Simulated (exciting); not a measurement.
## Energy of In along an even scaling of the cell

System: In (Im-3m, 1 atom in the cell).
Method: Kohn-Sham DFT of a periodic cell, PBEsol, all-electron LAPW+lo, shipped species files, no spin polarisation (exciting sodium).

The 7 runs differ only in the geometry, by an even scaling of the cell at fixed fractional positions. The structure derives from a Materials Project entry.

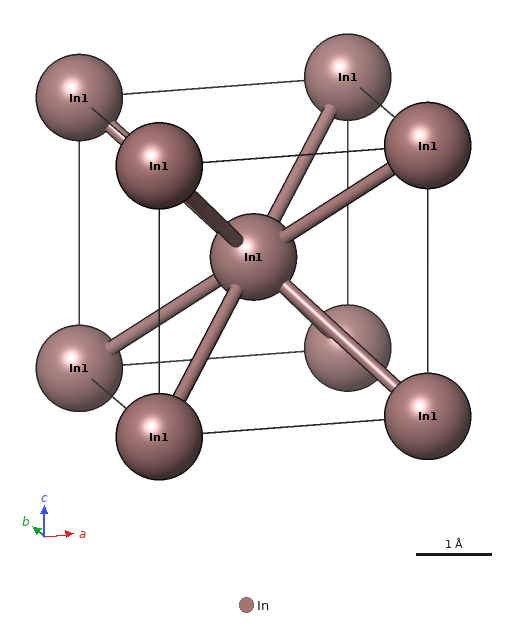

Figure 1. The structure of run 4 (ball-and-stick view of the cell 2 times as large as that of the calculation, set on its symmetry axes, seen slightly off an axis; atoms are numbered from 1 in the order of the input).

### Input of run 4
```
<input>
  <title>In</title>
  <structure speciespath="./" tshift="false">
    <crystal scale="1">
      <basevect>-3.557457126295 3.557457126295 3.557457126295</basevect>
      <basevect>3.557457126295 -3.557457126295 3.557457126295</basevect>
      <basevect>3.557457126295 3.557457126295 -3.557457126295</basevect>
    </crystal>
    <species speciesfile="In.xml" rmt="2.3">
      <atom coord="0.000000000000 0.000000000000 0.000000000000"/>
    </species>
  </structure>
  <groundstate do="fromscratch" ngridk="10 10 10" rgkmax="9" gmaxvr="14" lmaxapw="10" lmaxmat="10" lmaxvr="8" xctype="GGA_PBE_SOL" stype="Fermi Dirac" swidth="0.00183747" nempty="8" ValenceRelativity="iora*" epsengy="1e-05" epspot="1e-05" maxscl="60" tforce="true" outputlevel="normal"/>
  <properties>
    <chargedensityplot>
      <plot3d>
        <box grid="17 17 17">
          <origin coord="0 0 0"/>
          <point coord="1 0 0"/>
          <point coord="0 1 0"/>
          <point coord="0 0 1"/>
        </box>
      </plot3d>
    </chargedensityplot>
    <elfplot>
      <plot3d>
        <box grid="17 17 17">
          <origin coord="0 0 0"/>
          <point coord="1 0 0"/>
          <point coord="0 1 0"/>
          <point coord="0 0 1"/>
        </box>
      </plot3d>
    </elfplot>
    <exccplot>
      <plot3d>
        <box grid="17 17 17">
          <origin coord="0 0 0"/>
          <point coord="1 0 0"/>
          <point coord="0 1 0"/>
          <point coord="0 0 1"/>
        </box>
      </plot3d>
    </exccplot>
  </properties>
</input>
```

Command:
```bash
OMP_NUM_THREADS=1 exciting_smp
```

Run 2 has the same physical settings and fractional positions; its lattice vectors (Å) are:
```
  -1.857083    1.857083    1.857083
   1.857083   -1.857083    1.857083
   1.857083    1.857083   -1.857083
```

### Results, with one run withheld

```csv
run,volume per atom (Å³),"free energy per atom, from the lowest run given (meV)"
1,25.085,1.37
2,25.618,?
3,26.152,0.00
4,26.686,3.01
5,27.220,8.79
6,27.753,16.72
7,28.287,26.34
```

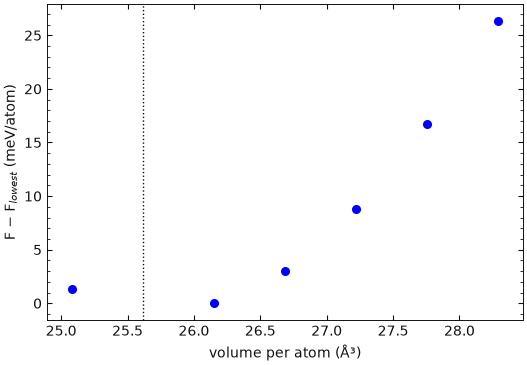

Figure 2. Free energy per atom of the runs given; the dotted line marks run 2.

Estimate the energy of run 2 from the others.

A cubic polynomial in V^(−2/3) (the Birch–Murnaghan form), fitted to the 6 runs given, misses them by at most 0.15 meV per atom. With x = V^(−2/3) − 0.11158 Å⁻², it reads F = 4.4581 − 3462.9 x + 5.6662e+05 x² − 1.4132e+06 x³ (meV per atom). At run 2 it gives −0.79 meV per atom, and the run itself gives −1.13. The fit has its minimum at 25.752 Å³ per atom, where V d²F/dV² gives 40.3 GPa: the bulk modulus at this level, since symmetry fixes the shape and the positions.

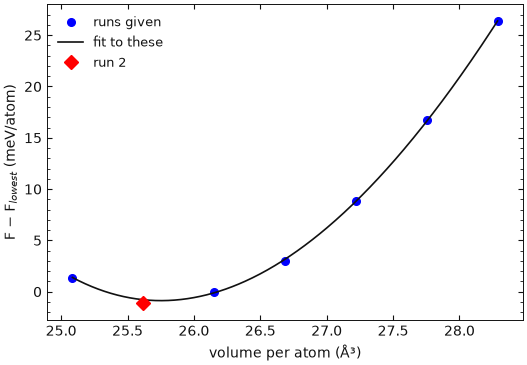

Figure 3. The fit and the withheld run.

### Some lines of the output (run 2)
```
[...]
 DOS at Fermi energy (states/Ha/cell)       :        19.44719475
 Absolute change in total energy   (target) :  0.244622E-04  ( 0.100000E-04)
 Total energy                               :     -5880.59737282
 Fermi energy                               :         0.23870268
 DOS at Fermi energy (states/Ha/cell)       :        19.44717727
 Absolute change in total energy   (target) :  0.522752E-04  ( 0.100000E-04)
 Total energy                               :     -5880.59736454
 DOS at Fermi energy (states/Ha/cell)       :        19.44718976
 Absolute change in total energy   (target) :  0.828332E-05  ( 0.100000E-04)
 Total energy                               :     -5880.59736477
 DOS at Fermi energy (states/Ha/cell)       :        19.44718939
 Absolute change in total energy   (target) :  0.229378E-06  ( 0.100000E-04)
 Total energy                               :     -5880.59736505
 DOS at Fermi energy (states/Ha/cell)       :        19.44718910
```

Wall-clock times: PBEsol equation of state (6 runs), 27 to 38 s each; PBEsol single point, 46 s. They ran on one thread of Arm Neoverse V1. Each time covers all that its run computed. The hosts were shared with other jobs, which can slow a run.
